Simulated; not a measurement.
## Single-point calculation of Ta

Ta (Im-3m, 1 atom in the cell), computed with DFT PBE, scalar-relativistic, plane waves, PAW, no spin polarisation.

The structure derives from an entry of the Crystallography Open Database. It belongs to a series of runs on one base structure; here: bulk in the cell of the (1 1 0) plane. Figures and captions count atoms from 1; the log counts them from 0 in places.

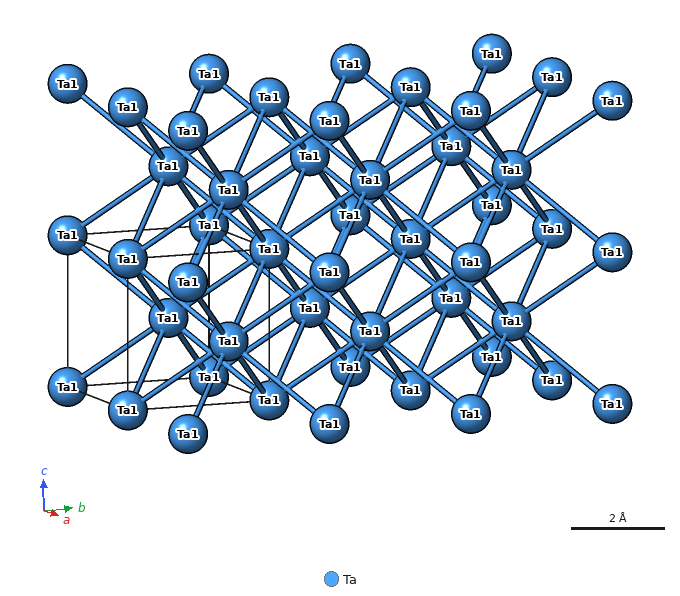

**Figure 1.** The input geometry (ball-and-stick view of the cell 2 times as large as that of the calculation, set on its symmetry axes, repeated 2 × 3 × 2, seen slightly off an axis; atoms are numbered from 1 in the order of the input). An atom can appear more than once, as a periodic image.

## Input
```yaml
crystal:
  lattice:
    - [2.8741561385, 0.0, 0.0]
    - [-0.9580520462, 2.7097803943, 0.0]
    - [0.9580520462, 1.3548901971, 2.3467386601]
  atoms:
    - { symbol: Ta, position: [0.0, 0.0, 0.0] }
basis:
  ecutwfc: 420
kpoints:
  mp_grid: { grid: [13, 13, 15] }
hamiltonian:
  xc: pbe
scf:
  occupations: { method: gaussian, width: 0.1 }
output:
  forces: true
  stress: true
  eigenvalues: true
```

Machine: 1 thread of Intel Xeon (Sapphire Rapids), 192 GiB of memory available, shared host.

Run as:
```bash
dft run input.yaml --threads 1 --pin off --max-ram 2560MiB --backend cpu --events-out ev --progress --plain --runs-dir out
```

## The program's output
```
Warning: crystal.symmetry: narrowed to the stabiliser of the k-point mesh — unitary ops 48 → 4; excluded 44 operations that carry a point of the 13×13×15 mesh (shift [0, 0, 0]) off the mesh (the run samples exactly the mesh kpoints.mp_grid names, as under crystal.symmetry.detect: false, and its converged state has the mesh's symmetry, not the crystal's; ε∞, the Born charges and the force constants of a linear response (`dielectric:` by the response, `phonons.method: dfpt`) are averaged over those of the crystal's operations that the state keeps within a tolerance, where `mesh_tensors`, `unaveraged_element` or `gamma_mean_max_change_ev_ang2` stands beside them; a row that `dielectric.field_direction` solves alone is averaged likewise, with nothing beside; a Γ-centred mesh of equal divisions is mapped onto itself by every operation and keeps the whole group, as does a half-shifted one under kpoints.further_shifts: images)
Engine: dft, x86_64-unknown-linux-gnu
Pseudopotentials: kind: paw
Pseudopotential: Ta, paw, valence charge 13, recommended cutoff 420 eV (normal), Ta.paw
Functional definition: PBE
  parameter kappa = 0.804
  parameter beta = 0.06672455060314922
  exchange = pbe_x(kappa = kappa, mu = beta*pi^2/3)
  correlation = pbe_c(beta = beta)
Crystal: 1 atoms, lattice volume = 18.277 Å³
Basis set: ecut = 420 eV, 369 PW (Γ), exchange–correlation on 40×40×40 points (8 copies of the dense FFT grid, shifted against one another)
Bands: 11, of which v1, the nominal top of the filled ones, is band 7 counted from 1 (6 counted from 0)
Symmetry: 4 space group operations
k-points: 686 of 2535
Non-local potential: Ta, projectors of the file, l = 0: 3, l = 1: 2, l = 2: 2, l = 3: 1
PAW form: soft (Blöchl's): semilocal exchange-correlation on the pseudo side does not see the compensation charge
PAW one-centre angular grid: Ta, 590 points (default); XC on 64 Gauss nodes
Initial density: superposition of atomic densities (neutral atoms: chi_scale 0, normalization atom), corrected by the library's trained network
Initial wavefunctions: pseudopotential atomic-orbital guess
Functional: x = pbe(κ = 0.804, μ = 0.2195149727645171), c = pbe(β = 0.06672455060314922)
SCF iter   1: F=—  HF=-9932.254074 eV  |F-HF|=—  |Δ(HF+E_count)|=         —  Δρ=2.13e-3  dr2=2.62e-4  ethr=1.77e-3  ⟨swp⟩=5.1  Hψ=42177  notcnv=0
preconditioner: auto → none  [metal: Δε(μ)=0.001 eV  Ē_g=8.195 eV  σ=0.100 eV  W_gap=0.01  n_scr=0 (ndim 8)  ℏωp=19.4 eV  f_vac=0.000  D(μ)=1.33/eV (n_scr^D=12)]
SCF iter   2: F=—  HF=-9932.253967 eV  |F-HF|=—  |Δ(HF+E_count)|=   1.07e-4  Δρ=1.06e-3  dr2=6.57e-5  ethr=2.02e-6  ⟨swp⟩=2.2  Hψ=16562  notcnv=0  defer=1
SCF iter   3: F=—  HF=-9932.254042 eV  |F-HF|=—  |Δ(HF+E_count)|=   7.49e-5  Δρ=1.62e-4  dr2=1.50e-6  ethr=5.05e-7  ⟨swp⟩=2.1  Hψ=11131  notcnv=0  defer=1
SCF iter   4: F=—  HF=-9932.254041 eV  |F-HF|=—  |Δ(HF+E_count)|=   1.36e-7  Δρ=5.52e-5  dr2=1.55e-7  ethr=1.15e-8  ⟨swp⟩=2.1  Hψ=11807  notcnv=0  defer=1
iter 5 did not close the SCF: its close was put off for the readings that it lacked (scf_convergence_deferred on its scf_iter line)
SCF iter   5: F=-9932.254041 eV  HF=-9932.254041 eV  |F-HF|=5.73e-9  |Δ(HF+E_count)|=   5.11e-8  Δρ=1.53e-5  dr2=1.22e-8  ethr=1.19e-9  ⟨swp⟩=1.0  Hψ=7493  notcnv=0  defer=1
SCF iter   6: F=-9932.254041 eV  HF=-9932.254041 eV  |F-HF|=1.82e-12  |Δ(HF+E_count)|=   3.74e-9  Δρ=5.92e-7  dr2=2.09e-11  ethr=9.39e-11  ⟨swp⟩=2.8  Hψ=26857  notcnv=0
SCF 1 converged in 6 iterations: F = -9932.254041 eV  dr2 = 2.09e-11
  greatest PAW one-centre occupation: 0.999 electrons in one spin orbital (limit 2), on the Ta atom at site 0 (counted from 0), in its partial waves of l = 0
SCF converged after 6 iterations
Free energy (F): -9932.254041 eV
Harris-Foulkes:  -9932.254041 eV  (|F-HF|=1.82e-12)
Internal energy: -9932.247379 eV  (E = F + TS)
E sigma→0 (E₀):  -9932.250710 eV
Entropy (-TS):   -0.006663 eV (-6.663 meV/atom)
Fermi energy:    18.315748 eV
--- Per-component energies (eV) ---
  E_band       = -107.510493
  E_kinetic    = 365.626354
  E_local      = -555.755645  (includes V_loc(G=0)·N_el)
  E_nonlocal   = 14.709390
  E_hartree    = 192.374439
  E_xc         = -218.352956
  E_vxc        = -203.905228  (∫ρ·V_xc dr)
  E_paw        = -8396.594525  (= ΣΔE_a)
  E_vpaw       = -112.934280  (= ΣTr[D̂ρ^β])
  E_aug_tail   = 0.000133  (compensation charges beyond the density's cutoff)
  E_ewald      = -1334.254569
  E_smearing   = -0.006663  (= −TS)
  E_closure    = -0.000000  (closes the sum)
  Σ components = -9932.254041   (vs F -9932.254041, Δ=0.00e0)
--- Forces (eV/Å), atoms counted from 1 ---
  atom   1  Ta     0.00000000     0.00000000     0.00000000
  max |Σ_I F_I| component: 0.00e0 eV/Å
--- Stress (GPa, compression-positive) ---
        0.412391      -0.182019      -0.091243
       -0.182019       0.283684      -0.129037
       -0.091243      -0.129037       0.217210
  P = ⅓ Tr σ = 0.3044 GPa (3.044 kbar)
--- Band table (eV; the first three rows and the last of 686) ---
  k-point 0: bands = ["-48.7840", "-14.7540", "-14.7511", "-14.7493", "10.4893", "19.0624", "19.0653", "19.0676", "22.2880", "22.2890", "32.8934"]
  k-point 1: bands = ["-48.7793", "-14.8063", "-14.7676", "-14.7496", "10.6834", "18.9412", "19.0274", "19.2538", "22.0861", "22.2886", "33.0698"]
  k-point 2: bands = ["-48.7661", "-14.9524", "-14.8132", "-14.7503", "11.2374", "18.6050", "18.8566", "19.8186", "21.7278", "22.3053", "33.4628"]
  k-point 685: bands = ["-48.5964", "-15.5370", "-15.5245", "-15.5232", "14.6751", "14.6999", "24.3393", "24.3405", "24.9358", "26.4252", "27.6405"]
```

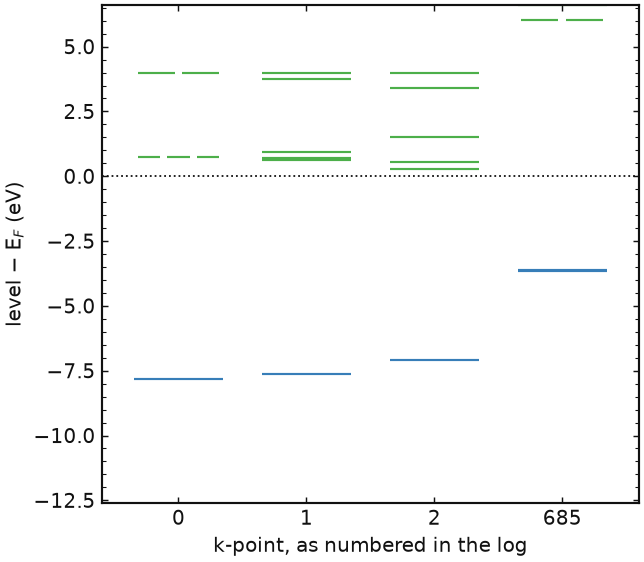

**Figure 2.** Kohn–Sham levels near the Fermi level (dotted) at the few k-points that the log prints; levels within 0.02 eV of each other stand side by side. The system is metallic on the full mesh.

## Results in brief

| quantity | value |
| --- | --- |
| outcome | converged |
| space group (tolerance 0.01 Å) | Im-3m (229) |
| electrons treated | 13 |
| free energy | −9932.2540 eV |
| Fermi energy | 18.316 eV |
| gap on the k-point mesh | none (metallic) |
| pressure | 0.30 GPa |
| largest force (length of the vector) | under 0.001 eV/Å |
| wall time | 6.1 s |
| peak memory | 0.45 GiB |

## Remarks

The program warns: the k-point mesh lowers the symmetry that the run can use. Spin–orbit coupling is left out, which matters for Ta.
